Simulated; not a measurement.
CrTe2, space group P-3m1: magnon branches.

Method: PBE with U = 3.5 eV on Cr d; plane-wave spin-polarised DFT, collinear, PAW, exchange couplings from one run's states; PAW set soft_1. Run with cutoff 420 eV, 8×8×2 k-mesh, Fermi-Dirac occupations, smearing width 0.05 eV, search for lower states off, 10×10×3 mesh for the sums, bands up to c92, PAW set soft 1, starting moments 3.4 -3.4 0 0 0 0 μB. The program's warnings: filled band counts differ across k points. Functional: PBE with U = 3.5 eV on Cr d. The state is antiferromagnetic and need not be the lowest. Couplings at constrained moments. The cell is a computed entry of a database, at its computed volume; whether it is the phase that this substance takes at low temperature was not checked, so the results belong to this structure alone. The program's own search for lower states was off in the run that this rests on. This state has no gap, for one spin at least. Whether the real crystal is a metal was not checked: correlation or a distortion that this level or cell lacks can open a gap in such compounds, and a U can create order in a metal.

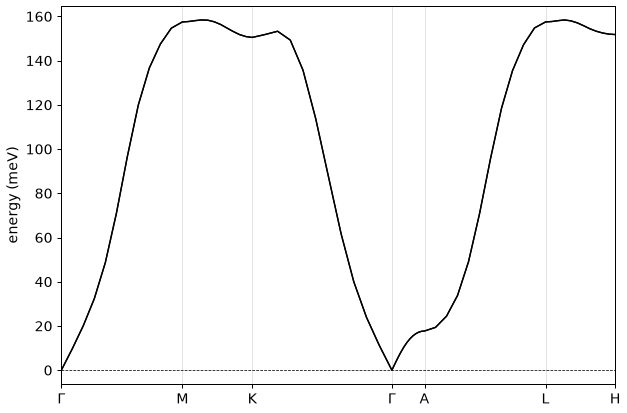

Magnon branches along the path.

Q: What are the main numbers here, and why do they look so?

Without anisotropy a common turn of all spins costs nothing, so the lowest branch starts at zero at Γ. It rises linearly in q, as in an antiferromagnet. The highest branch reaches 158 meV on this path, between M and K. No branch goes negative on this path.

The run (SCF, exchange couplings and bands, from a saved state, PBE+U, spin-polarised, CrTe2, 6 atoms, k-mesh 8×8×2, cutoff 420 eV) took 9.8 min on 4 threads of Arm Neoverse V1, shared host. The earlier runs whose files it reads are not counted.

[Hosts, paths, dates, database ids (printed as entryN), source tags and the programs' standing remarks are cut or masked in the printed files.]

[Where a cell is said to come from a database of computed structures, the database is the Materials Project.]
